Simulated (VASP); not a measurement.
# InNi₂SbO₆: density of states by element and shell

InNi₂SbO₆ (space group R3, No. 146), with a = 5.198 Å and c = 13.981 Å. A PBEsol+U calculation by VASP (9 × 9 × 9 k-points). An effective U acts on Ni d (5 eV). Moments: Ni 1.7 μB, half of them up and half down, so that they cancel. Other orders can lie lower. Projections count the spheres around the atoms, so they don't add up to the total; percentages are shares of the projected part. Zero is the top of the valence band.

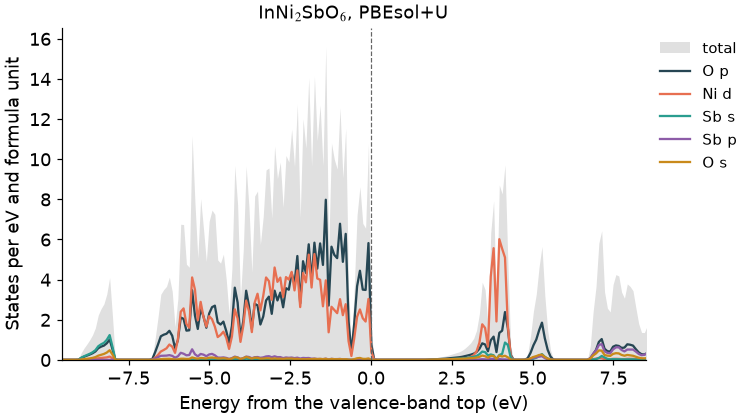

**What are the highest filled states made of?** Mainly O p (64 %) with Ni d (33 %), counted over the uppermost 1 eV.

**Where in the plot is the highest peak of filled states, and what makes it?** Near −1.4 eV; mainly O p (60 %) with Ni d (35 %).

**Which shell gives the states between −9.0 and −7.9 eV, and how many electrons per formula unit do they hold?** A mix of Sb s (41 %), O p (34 %) and O s (13 %); 2 electrons.

Spin–orbit coupling is left out; with Sb it would split and shift some states.

Run time: 3.6 min on 8 MPI ranks of Intel Xeon 6975P-C (Granite Rapids), shared host (VASP, SCF and DOS, PBEsol+U, spin-polarised, InNi2SbO6, 10 atoms, k-mesh 9×9×9, cutoff 520 eV).
